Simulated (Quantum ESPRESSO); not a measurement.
# Infrared spectrum of MgO from first principles

Periclase (MgO), cubic, space group Fm3̄m (No. 225), a = 4.160 Å. Zone-centre modes computed with LDA in Quantum ESPRESSO (a plane-wave cutoff of 1143 eV and 8 × 8 × 8 k-points), at the computed lattice constants. Each line is drawn with a width of 10 cm⁻¹, chosen for the plot; the lines are those of transverse modes, and the longitudinal ones of polar modes lie higher.

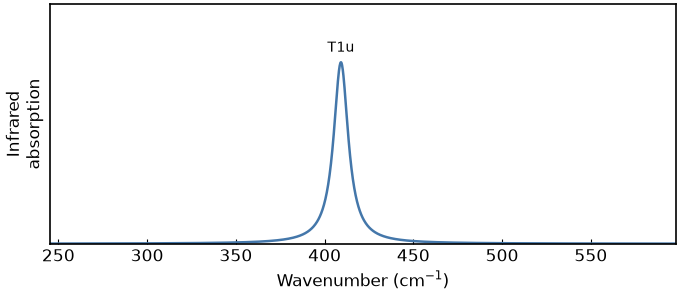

With two atoms in the primitive cell there are 3 optical modes. The two transverse ones lie at 409.2 cm⁻¹; the longitudinal one is lifted by its electric field.

Wall times in the study that this comes from, which may hold more runs than are used here (LDA, MgO, 2 atoms, k-mesh 8×8×8, cutoff 84 Ry), on shared hosts:

| program | run | hardware | wall time |
| --- | --- | --- | --- |
| Quantum ESPRESSO's pw.x | SCF | 4 MPI ranks of Arm Neoverse V1 | 4 s |
| Quantum ESPRESSO's ph.x | phonons by linear response | 4 MPI ranks of Arm Neoverse V1 | 57 s |
| Quantum ESPRESSO's dynmat.x | zone-centre modes, IR and Raman | 1 thread of Arm Neoverse V1 | 0.46 s |

Each time is that of one step. Some steps read the files of earlier runs, which need not all be listed here.

[This study's Quantum ESPRESSO runs used version 7.5.]
